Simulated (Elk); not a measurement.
System: Pd, space group Fm-3m (No. 225).

The given structure:
```xyz
1
Lattice="0.0000 1.9465 1.9465 1.9465 0.0000 1.9465 1.9465 1.9465 0.0000" Properties=species:S:1:pos:R:3 pbc="T T T"
Pd    0.0000    0.0000    0.0000
```

Computed with Elk 11.2.3 (patched build): all-electron LAPW DFT, no spin polarisation; energies at scaled volumes of the given cell, shape and fractions fixed, counted from the fit's minimum, third-order Birch-Murnaghan fit. Level: PBE.

```json
{"setting": "k mesh", "value": "12×12×12"}
{"setting": "occupations", "value": "Fermi–Dirac"}
{"setting": "smearing width", "value": "0.05 eV"}
{"setting": "potentials", "value": "APW+lo converged"}
{"setting": "program settings", "value": "rgkmax 10"}
```

What does the calculation give for the energy against volume? The volume takes the values 13.865, 14.160, 14.455, 14.750, 15.045, 15.340, 15.635 Å³/atom.

A third-order Birch–Murnaghan fit gives V0 = 15.30 Å³/atom, B0 = 168 GPa and B′ = 5.5. The energy is 87.35 meV/atom at volume 13.865 Å³/atom and 3.65 meV/atom at 15.635 Å³/atom; the lowest computed point is at volume 15.340 Å³/atom (0.02 meV/atom), in a single well.

| volume (Å³/atom) | energy (meV/atom) |
| --- | --- |
| 13.865 | 87.35 |
| 14.160 | 52.66 |
| 14.455 | 27.72 |
| 14.750 | 11.23 |
| 15.045 | 2.36 |
| 15.340 | 0.02 |
| 15.635 | 3.65 |

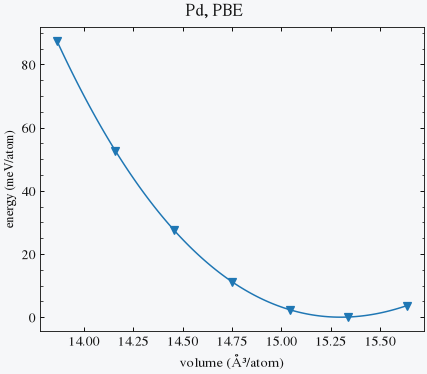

Cost: the PBE equation of state behind this took 2.2 min of wall time on 2 threads of Arm Neoverse V1. The command was `OMP_NUM_THREADS=2 elk`. The host was shared, so the time is rough.
